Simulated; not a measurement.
# BNH4 (singlet): one geometry, many settings at a displaced geometry (v2)

Aim: run BNH4 (singlet) at one geometry under a spread of methods and options, and see what each costs and gives.

Computed with an electronic-structure code, Gaussian basis. Level: the settings change from run to run.

10 further runs of the same task are left out: 1 for a known fault of the program, 2 that didn't finish, 7 set aside as unsound or not needed.

**1. The geometry**

The geometry is a PBE0/def2-TZVP stationary point (not a proven minimum) with its atoms shifted at random (size 0.100 Å).

6 atoms, charge 0, spin multiplicity 1.

Atoms are counted from 1 here; the program's logs count them from 0.

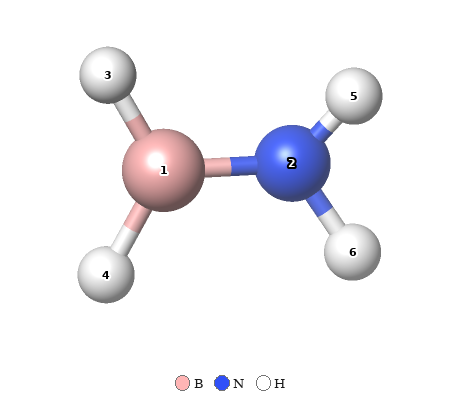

The structure; boron pink, nitrogen blue, hydrogen white; atoms are numbered from 1 in the order of the file.

**2. CISD/cc-pVDZ**

File in.yaml:

```yaml
crystal:
  periodic: [false, false, false]
  atoms:
    - {symbol: B, position_ang: [0.086207, 0.005717, 0.765667]}
    - {symbol: N, position_ang: [-0.078667, 0.014091, -0.607710]}
    - {symbol: H, position_ang: [-0.002047, 1.028571, 1.349495]}
    - {symbol: H, position_ang: [0.081062, -1.120506, 1.367709]}
    - {symbol: H, position_ang: [-0.021997, 0.748616, -1.251818]}
    - {symbol: H, position_ang: [0.111533, -0.913823, -1.232852]}
basis:
  gaussian: {orbitals: cc-pVDZ}
correlation: {active_space: {ras: {orbitals: [8, 0, 40], electrons: 16, max_holes: 2, max_particles: 2}, fixed_orbitals: true}}
scf: {lower_state_search: full}
output: {forces: true}
```

The run is started by

```console
$ dft run in.yaml --threads 1 --pin off --events-out ev --progress --plain --max-ram 2176MiB
```

What it wrote:

```text
Functional definition: HF
  name "HF"
  cite "Fock, Z. Phys. 61, 126 (1930) doi:10.1007/BF01340294"
  parent pbe
  exchange = exact_x
  correlation = 0
440 factors; integrals over basis functions are off by at most 1.1e-3 eV
mean field evaluation 1: about -2215.4674 eV, gradient 2.6e1 eV
mean field evaluation 2: about -2215.4675 eV, gradient 2.6e1 eV
mean field evaluation 4: about -2217.1277 eV, gradient 2.4e0 eV
mean field evaluation 8: about -2217.1482 eV, gradient 4.4e-5 eV
mean field -2217.14815646 eV, -81.4786919129 hartree, gradient 1.5e-6 eV, S^2 0.000000; 0 other end points of the search recorded, 0 dependent functions left out
reference -2217.14815646 eV, -81.4786919129 hartree; 8, 8 occupied and 40, 40 virtual orbitals, 440 factors
state -2224.70422420 eV, -81.7563722805 hartree
the calculation of the forces begins
Total energy: -2224.70422420 eV, -81.7563722805 hartree
Atom 0 at     0.086207     0.005717     0.765667 Å, force    -0.795977    -1.614815     0.742638 eV/Å
Atom 1 at    -0.078667     0.014091    -0.607710 Å, force     1.199738    -4.948102    -2.411620 eV/Å
Atom 2 at    -0.002047     1.028571     1.349495 Å, force     0.215760     0.541959     0.382707 eV/Å
Atom 3 at     0.081062    -1.120506     1.367709 Å, force     0.296643     1.304111    -0.682667 eV/Å
Atom 4 at    -0.021997     0.748616    -1.251818 Å, force    -0.059708     1.804023    -0.537370 eV/Å
Atom 5 at     0.111533    -0.913823    -1.232852 Å, force    -0.856457     2.912823     2.506312 eV/Å
Dipole moment:     0.082765     0.010940    -0.467981 e Å
```

Run time: 6.5 s. Hardware: 1 thread of Arm Neoverse V1, shared host; peak memory 0.29 GiB.

From the report: 146,721 determinants.

**3. BCCD(T) on RHF/def2-SVPD**

in.yaml, as its differences from that of step 2:

```diff
@@ -10,5 +10,5 @@
 basis:
-  gaussian: {orbitals: cc-pVDZ}
-correlation: {active_space: {ras: {orbitals: [8, 0, 40], electrons: 16, max_holes: 2, max_particles: 2}, fixed_orbitals: true}}
-scf: {lower_state_search: full}
-output: {forces: true}
+  gaussian: {orbitals: def2-SVPD}
+magnetization: {spin_polarized: false}
+correlation: {method: bccd_t, electrons: outside_noble_gas}
+scf: {lower_state_search: off}
```

The command is unchanged.

What it wrote (excerpt; [...] marks lines left out):

```text
Functional definition: HF
  name "HF"
  cite "Fock, Z. Phys. 61, 126 (1930) doi:10.1007/BF01340294"
  parent pbe
[...]
710 factors; integrals over basis functions are off by at most 1.0e-3 eV
[...]
mean field -2215.52372936 eV, -81.4189953182 hartree, gradient 2.4e-6 eV, S^2 0.000000; 0 other end points of the search recorded, 0 dependent functions left out
2 core orbitals not correlated: weight in the atoms' cores, before any rotation towards them, 1.000 or more for the frozen orbitals, at most 0.000 for the correlated occupied ones
reference -2215.52372936 eV, -81.4189953182 hartree; 6, 6 occupied and 64, 64 virtual orbitals, 710 factors
second order -7.65185640 eV of doubles, -0.00000000 eV of singles
cycle   1  -8.11501430 eV  change   -4.6e-1 eV  update   6.6e-2
[...]
cycle   9  -8.37807933 eV  change    4.4e-6 eV  update   8.2e-6
perturbative correction -0.26307414 eV, -0.0096677964 hartree
Total energy: -2224.16488284 eV, -81.7365518512 hartree
Checks for a lower state left out: stability, starts, cluster_reference, orbital_swaps, neighbouring_geometries, increment
```

It took 1.9 s on 1 thread of Arm Neoverse V1, shared host.

From the report: correlation -8.6412 eV; largest double amplitude 0.02.

**4. MP2 on RHF/cc-pVDZ**

in.yaml, as its differences from that of step 3:

```diff
@@ -10,5 +10,5 @@
 basis:
-  gaussian: {orbitals: def2-SVPD}
+  gaussian: {orbitals: cc-pVDZ, fitting: {mean_field: def2-universal-jkfit}}
 magnetization: {spin_polarized: false}
-correlation: {method: bccd_t, electrons: outside_noble_gas}
-scf: {lower_state_search: off}
+correlation: {method: mp2, electrons: outside_noble_gas}
+output: {forces: true}
```

Launched as before.

What it wrote (excerpt; [...] marks lines left out):

```text
Functional definition: HF
  name "HF"
  cite "Fock, Z. Phys. 61, 126 (1930) doi:10.1007/BF01340294"
  parent pbe
[...]
224 factors; integrals over basis functions are off by at most 3.1e-1 eV
[...]
mean field -2217.14795428 eV, -81.4786844829 hartree, gradient 1.6e-6 eV, S^2 0.000000; 0 other end points of the search recorded, 0 dependent functions left out
2 core orbitals not correlated: weight in the atoms' cores, before any rotation towards them, 1.000 or more for the frozen orbitals, at most 0.000 for the correlated occupied ones
reference -2217.14795428 eV, -81.4786844829 hartree; 6, 6 occupied and 40, 40 virtual orbitals, 224 factors
second order -7.29100338 eV of doubles, -0.00000000 eV of singles
[...]
Total energy: -2224.43895766 eV, -81.7466239152 hartree
Atom 0 at     0.086207     0.005717     0.765667 Å, force    -0.739416    -1.632000     0.884545 eV/Å
Atom 1 at    -0.078667     0.014091    -0.607710 Å, force     1.127745    -4.958486    -2.288769 eV/Å
Atom 2 at    -0.002047     1.028571     1.349495 Å, force     0.198695     0.587262     0.385662 eV/Å
Atom 3 at     0.081062    -1.120506     1.367709 Å, force     0.285489     1.266001    -0.678613 eV/Å
Atom 4 at    -0.021997     0.748616    -1.251818 Å, force    -0.046523     1.969841    -0.703084 eV/Å
Atom 5 at     0.111533    -0.913823    -1.232852 Å, force    -0.825991     2.767383     2.400260 eV/Å
Dipole moment:     0.078043     0.007839    -0.490001 e Å
```

Run time: 0.18 s. Hardware: 1 thread of Arm Neoverse V1, shared host.

**5. CISD/6-31G**

in.yaml, as its differences from that of step 4:

```diff
@@ -10,5 +10,3 @@
 basis:
-  gaussian: {orbitals: cc-pVDZ, fitting: {mean_field: def2-universal-jkfit}}
-magnetization: {spin_polarized: false}
-correlation: {method: mp2, electrons: outside_noble_gas}
-output: {forces: true}
+  gaussian: {orbitals: 6-31G}
+correlation: {active_space: {ras: {orbitals: [8, 0, 18], electrons: 16, max_holes: 2, max_particles: 2}, fixed_orbitals: true}}
```

Launched as before.

What it wrote:

```text
Functional definition: HF
  name "HF"
  cite "Fock, Z. Phys. 61, 126 (1930) doi:10.1007/BF01340294"
  parent pbe
  exchange = exact_x
  correlation = 0
386 factors; integrals over basis functions are off by at most 2.9e-4 eV
mean field evaluation 1: about -2214.6333 eV, gradient 2.4e1 eV
mean field evaluation 2: about -2214.6308 eV, gradient 2.4e1 eV
mean field evaluation 4: about -2216.0547 eV, gradient 2.1e0 eV
mean field evaluation 8: about -2216.0696 eV, gradient 2.6e-4 eV
mean field -2216.06959940 eV, -81.4390556719 hartree, gradient 2.3e-6 eV, S^2 0.000000; 0 other end points of the search recorded, 0 dependent functions left out
reference -2216.06959940 eV, -81.4390556719 hartree; 8, 8 occupied and 18, 18 virtual orbitals, 386 factors
state -2221.03138807 eV, -81.6213980426 hartree
Total energy: -2221.03138807 eV, -81.6213980426 hartree
```

It took 0.6 s on 1 thread of Arm Neoverse V1, shared host.

From the report: 29,593 determinants.

**6. CCSD(T) on RHF/6-31G***

in.yaml, as its differences from that of step 5:

```diff
@@ -10,3 +10,5 @@
 basis:
-  gaussian: {orbitals: 6-31G}
-correlation: {active_space: {ras: {orbitals: [8, 0, 18], electrons: 16, max_holes: 2, max_particles: 2}, fixed_orbitals: true}}
+  gaussian: {orbitals: "6-31G*"}
+magnetization: {spin_polarized: false}
+correlation: {method: ccsd_t, electrons: all}
+output: {forces: true}
```

Same command.

What it wrote (excerpt; [...] marks lines left out):

```text
Functional definition: HF
  name "HF"
  cite "Fock, Z. Phys. 61, 126 (1930) doi:10.1007/BF01340294"
  parent pbe
[...]
405 factors; integrals over basis functions are off by at most 9.4e-4 eV
[...]
mean field -2216.83470004 eV, -81.4671726018 hartree, gradient 1.3e-6 eV, S^2 0.000000; 0 other end points of the search recorded, 0 dependent functions left out
reference -2216.83470004 eV, -81.4671726018 hartree; 8, 8 occupied and 30, 30 virtual orbitals, 405 factors
second order -6.90529696 eV of doubles, -0.00000000 eV of singles
cycle   1  -7.30934410 eV  change   -4.0e-1 eV  update   6.6e-2
[...]
cycle   9  -7.59466056 eV  change    6.0e-6 eV  update   5.1e-6
perturbative correction -0.18351116 eV, -0.0067439106 hartree
[...]
Total energy: -2224.61287175 eV, -81.7530151400 hartree
Atom 0 at     0.086207     0.005717     0.765667 Å, force    -0.763435    -1.529994     0.962051 eV/Å
Atom 1 at    -0.078667     0.014091    -0.607710 Å, force     1.167235    -4.761819    -2.210255 eV/Å
Atom 2 at    -0.002047     1.028571     1.349495 Å, force     0.205456     0.398065     0.292068 eV/Å
Atom 3 at     0.081062    -1.120506     1.367709 Å, force     0.281935     1.361229    -0.713693 eV/Å
Atom 4 at    -0.021997     0.748616    -1.251818 Å, force    -0.075795     1.961153    -0.633028 eV/Å
Atom 5 at     0.111533    -0.913823    -1.232852 Å, force    -0.815396     2.571367     2.302857 eV/Å
Dipole moment:     0.092421     0.011361    -0.479032 e Å
```

It took 1.1 s on 1 thread of Arm Neoverse V1, shared host.

From the report: correlation -7.7782 eV; T1 0.014; largest double amplitude 0.06.

**7. BCCD/cc-pVDZ**

in.yaml, as its differences from that of step 6:

```diff
@@ -10,5 +10,7 @@
 basis:
-  gaussian: {orbitals: "6-31G*"}
-magnetization: {spin_polarized: false}
-correlation: {method: ccsd_t, electrons: all}
+  gaussian: {orbitals: cc-pVDZ}
+magnetization: {spin_polarized: true, initial_magnetization: 0}
+hamiltonian: {xc: {name: B3LYP}}
+correlation: {method: bccd, electrons: valence, diis_vectors: 12}
+scf: {lower_state_search: full}
 output: {forces: true}
```

The command is unchanged.

What it wrote (excerpt; [...] marks lines left out):

```text
Functional definition: B3LYP
  name "B3LYP"
  cite "Stephens, Devlin, Chabalowski & Frisch, J. Phys. Chem. 98, 11623 (1994) doi:10.1021/j100096a001"
  cite "Becke, Phys. Rev. A 38, 3098 (1988) doi:10.1103/PhysRevA.38.3098"
  cite "Lee, Yang & Parr, Phys. Rev. B 37, 785 (1988) doi:10.1103/PhysRevB.37.785"
  cite "Vosko, Wilk & Nusair, Can. J. Phys. 58, 1200 (1980) doi:10.1139/p80-159"
[...]
440 factors; integrals over basis functions are off by at most 1.1e-3 eV
[...]
mean field -2232.13148673 eV, -82.0293191444 hartree, gradient 9.4e-6 eV, S^2 0.000000; 0 other end points of the search recorded, 0 dependent functions left out
2 core orbitals not correlated: weight in the atoms' cores, before any rotation towards them, 1.000 or more for the frozen orbitals, at most 0.000 for the correlated occupied ones
reference -2216.87392751 eV, -81.4686141849 hartree; 6, 6 occupied and 40, 40 virtual orbitals, 440 factors
second order -7.56202084 eV of doubles, -0.19672943 eV of singles
cycle   1  -8.04048566 eV  change   -2.9e-1 eV  update   6.5e-2
[...]
cycle  10  -8.30664899 eV  change    1.8e-6 eV  update   2.0e-6
[...]
Total energy: -2225.18057650 eV, -81.7738779048 hartree
Atom 0 at     0.086207     0.005717     0.765667 Å, force    -0.737722    -1.607781     0.824053 eV/Å
Atom 1 at    -0.078667     0.014091    -0.607710 Å, force     1.118792    -4.903785    -2.271370 eV/Å
Atom 2 at    -0.002047     1.028571     1.349495 Å, force     0.195907     0.637308     0.427461 eV/Å
Atom 3 at     0.081062    -1.120506     1.367709 Å, force     0.286263     1.193633    -0.629674 eV/Å
Atom 4 at    -0.021997     0.748616    -1.251818 Å, force    -0.047894     1.970664    -0.707880 eV/Å
Atom 5 at     0.111533    -0.913823    -1.232852 Å, force    -0.815345     2.709961     2.357410 eV/Å
Dipole moment:     0.078014     0.011166    -0.479391 e Å
```

It took 6 s on 1 thread of Arm Neoverse V1, shared host.

From the report: ⟨S²⟩ of the determinant 0.000 (pure singlet: 0.00); correlation -8.3066 eV; largest double amplitude 0.05.

**8. All runs side by side**

Where basis and cores are those of an earlier RCCSDT(Q)/cc-pVDZ run (-2225.4631 eV), and the state is the same kind, the miss against it is given.

```
                           level         correlated  functions  energy (eV)  from RCCSDT(Q) (meV)    time
                    CISD/cc-pVDZ                all         48   -2224.7042                         6.5 s
        BCCD(T) on RHF/def2-SVPD  outside noble gas         72   -2224.1649                         1.9 s
              MP2 on RHF/cc-pVDZ  outside noble gas         48   -2224.4390                1024.1  0.18 s
                      CISD/6-31G                all         26   -2221.0314                         0.6 s
           CCSD(T) on RHF/6-31G*                all         38   -2224.6129                         1.1 s
BCCD/cc-pVDZ (on B3LYP orbitals)            valence         48   -2225.1806                 282.5     6 s
```

**9. Summary of results**

| quantity | value |
| --- | --- |
| runs | 6 |
| quickest | MP2 on RHF/cc-pVDZ, 0.18 s |
| slowest | CISD/cc-pVDZ, 6.5 s |

What this shows: Total energies in different bases, with other cores or another treatment of relativity can't be set against each other. CISD/cc-pVDZ took 36 times as long as MP2 on RHF/cc-pVDZ; the jobs differ in more than the method. Among the correlated runs with a miss given, it spans +283 to +1024 meV. Cores frozen from Kohn-Sham orbitals shift the total energy.
